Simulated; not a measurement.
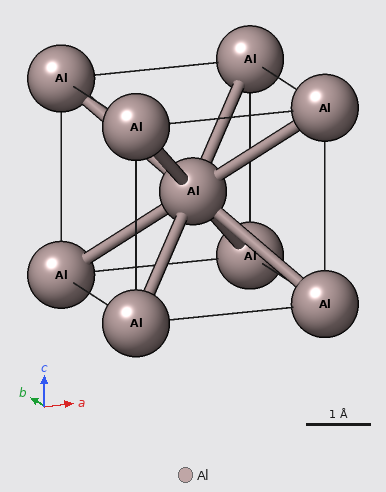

Fig. 1: The structure (ball-and-stick view of the cell 2 times as large as that of the calculation, set on its symmetry axes, seen slightly off an axis). Near neighbours in the crystal (not all of them lie inside the picture): Al has 8 Al at 2.76 Å.

# Single-point calculation of Al

- system: Al (Im-3m, 1 atom in the cell)
- method: DFT PBE, scalar-relativistic, plane waves, PAW, no spin polarisation

The structure derives from a Materials Project entry.

Input:
```yaml
crystal:
  lattice:
    - [-1.59121869, 1.59121869, 1.59121869]
    - [1.59121869, -1.59121869, 1.59121869]
    - [1.59121869, 1.59121869, -1.59121869]
  atoms:
    - { symbol: Al, position: [0.0, 0.0, 0.0] }
basis:
  ecutwfc: 500
  fft_grid_basis: typed
kpoints:
  mp_grid: { grid: [14, 14, 14] }
hamiltonian:
  xc: pbe
  pseudopotentials: { kind: paw }
scf:
  occupations: { method: gaussian, width: 0.05 }
  n_extra_bands: 6
output:
  forces: true
  stress: false
  eigenvalues: true
  bader: false
  write_density: false
  volumetric_format: npy
  band_densities:
    - { e_range: [-0.25, 0.25] }
    - { e_range: [-1.2, 0.0] }
    - { e_range: [0.0, 1.2] }
    - { e_range: [-11.35, -7.55] }
    - { e_range: [-7.55, -3.78] }
  dos:
    e_range: [-30, 8]
    de: 0.02
    method: { smearing: { sigma: 0.03, scheme: gaussian } }
    projected: { site_lists: { Al: [Al] } }
checkpoint:
  read: start.run
  write: ck
  compress: false
  write_wavefunctions: false
  write_every: 100000
```

Launched with:
```bash
dft run input.yaml --threads 2 --pin off --max-ram 4096MiB --backend cpu --events-out ev --progress --plain --runs-dir out
```

Log:
```
scf.n_extra_bands = 6 over 2 filled bands (N_el = 3.0): the run solves 8 bands
Engine: dft, aarch64-unknown-linux-gnu
Pseudopotentials: kind: paw
Pseudopotential: Al, paw, valence charge 3, recommended cutoff 420 eV (normal), Al.paw
Functional definition: PBE
  parameter kappa = 0.804
  parameter beta = 0.06672455060314922
  exchange = pbe_x(kappa = kappa, mu = beta*pi^2/3)
  correlation = pbe_c(beta = beta)
Crystal: 1 atoms, lattice volume = 16.116 Å³
Basis set: ecut = 500 eV, 381 PW (Γ), exchange–correlation on 48×48×48 points (8 copies of the dense FFT grid, shifted against one another)
Bands: 8, of which v1, the nominal top of the filled ones, is band 2 counted from 1 (1 counted from 0)
Symmetry: 48 space group operations
Space group: Im-3m (ITA 229), of the structure as read, at distance tolerance 2.5e-5 Å
k-points: 104 of 2744
Non-local potential: Al, projectors of the file, l = 0: 2, l = 1: 2, l = 2: 1
PAW form: soft (Blöchl's): semilocal exchange-correlation on the pseudo side does not see the compensation charge
PAW one-centre angular grid: Al, 110 points (default); XC on 64 Gauss nodes
Initial density: read from a saved state, or passed on in memory by an earlier SCF of this step, an earlier step, the calling program or the single point that the run made first
Stability of the state it starts from, as read at its close in the unpolarized treatment: not read negative (Ritz values of 1 − χ₀K, real part plus size of imaginary part, from 0.97 to 1.0, by its mixing steps under the symmetry group of the SCF that read it)
Initial wavefunctions: pseudopotential atomic-orbital guess
Functional: x = pbe(κ = 0.804, μ = 0.2195149727645171), c = pbe(β = 0.06672455060314922)
iter 1 solved again at ethr=5.52e-10 eV; its pass at ethr=3.10e-3 eV (dr2=1.66e-8 eV) is discarded
SCF iter   1: F=—  HF=-537.401574 eV  |F-HF|=—  |Δ(HF+E_count)|=         —  Δρ=4.00e-9  dr2=2.43e-15  ethr=5.52e-10  ⟨swp⟩=3.2  Hψ=8782  notcnv=0
eigensolver tolerance schedule: the retry pair's looser diagonalisation over-reported the residual by 6827750.60 of it (diagonalisation noise at an unbounded share of the residual, at the tolerance the schedule requests for it); recorded, not acted on — ethr = c·dr2/N_el stays at c = 1.0e-1
preconditioner: auto → none  [metal: Δε(μ)=0.024 eV  Ē_g=16.524 eV  σ=0.050 eV  W_gap=0.26  n_scr=0 (ndim 8)  ℏωp=16.0 eV  f_vac=0.000  D(μ)=0.93/eV (n_scr^D=12)]
SCF iter   2: F=-537.401574 eV  HF=-537.401574 eV  |F-HF|=0.00e0  |Δ(HF+E_count)|=  1.27e-11  Δρ=1.60e-9  dr2=2.27e-16  ethr=1.00e-12  ⟨swp⟩=3.2  Hψ=2929  notcnv=0
SCF 1 converged in 2 iterations: F = -537.401574 eV  dr2 = 2.27e-16
  greatest PAW one-centre occupation: 0.463 electrons in one spin orbital (limit 2), on the Al atom at site 0 (counted from 0), in its partial waves of l = 0
SCF converged after 2 iterations
Free energy (F): -537.401574 eV
Harris-Foulkes:  -537.401574 eV  (|F-HF|=0.00e0)
Internal energy: -537.400407 eV  (E = F + TS)
E sigma→0 (E₀):  -537.400990 eV
Entropy (-TS):   -0.001167 eV (-1.167 meV/atom)
Fermi energy:    8.236146 eV
--- Per-component energies (eV) ---
  E_band       = 11.189602
  E_kinetic    = 23.051651
  E_local      = 10.292635  (includes V_loc(G=0)·N_el)
  E_nonlocal   = 10.558602
  E_hartree    = 0.069342
  E_xc         = -39.887118
  E_vxc        = -29.143401  (∫ρ·V_xc dr)
  E_paw        = -467.386173  (= ΣΔE_a)
  E_vpaw       = -3.708567  (= ΣTr[D̂ρ^β])
  E_aug_tail   = -0.000001  (compensation charges beyond the density's cutoff)
  E_ewald      = -74.099344
  E_smearing   = -0.001167  (= −TS)
  E_closure    = -0.000000  (closes the sum)
  Σ components = -537.401574   (vs F -537.401574, Δ=0.00e0)
--- Forces (eV/Å), atoms counted from 1 ---
  atom   1  Al     0.00000000    -0.00000000    -0.00000000
  max |Σ_I F_I| component: 1.54e-32 eV/Å
--- Band table (eV; the first three rows and the last of 104) ---
  k-point 0: bands = ["-3.0958", "21.4881", "21.4881", "21.4881", "23.2490", "23.2490", "23.2490", "24.5800"]
  k-point 1: bands = ["-2.9467", "19.8364", "20.6033", "20.9131", "22.5821", "23.5476", "23.8171", "24.3757"]
  k-point 2: bands = ["-2.5005", "16.9483", "19.4035", "19.7791", "21.4269", "22.5160", "24.6044", "25.0702"]
  k-point 103: bands = ["10.1046", "10.1046", "10.1046", "11.1218", "11.1218", "14.0712", "33.3510", "33.3510"]
--- Band densities, each state counted as filled ---
  window                                       electrons  max residual (eV)  cut levels
  e_range: [-0.25, 0.25]                        0.166181             7.0e-6           0
  e_range: [-1.2, 0]                            0.438776             1.5e-6           0
  e_range: [0, 1.2]                             0.507289             8.7e-5           0
  e_range: [-11.35, -7.55]                      0.559038             2.2e-6           0
  e_range: [-7.55, -3.78]                       1.058309             2.3e-6           0
```

Key numbers:

| quantity | value |
| --- | --- |
| outcome | converged |
| space group (tolerance 0.01 Å) | Im-3m (229) |
| electrons treated | 3 |
| free energy | −537.4016 eV |
| Fermi energy | 8.236 eV |
| gap on the k-point mesh | none (metallic) |
| largest force (length of the vector) | under 0.001 eV/Å |
| hardware | 2 threads of Arm Neoverse N1, 98 GiB of memory available, shared host |
| wall time | 1.5 s (CPU time 2.2 s) |
| peak memory | 0.25 GiB |
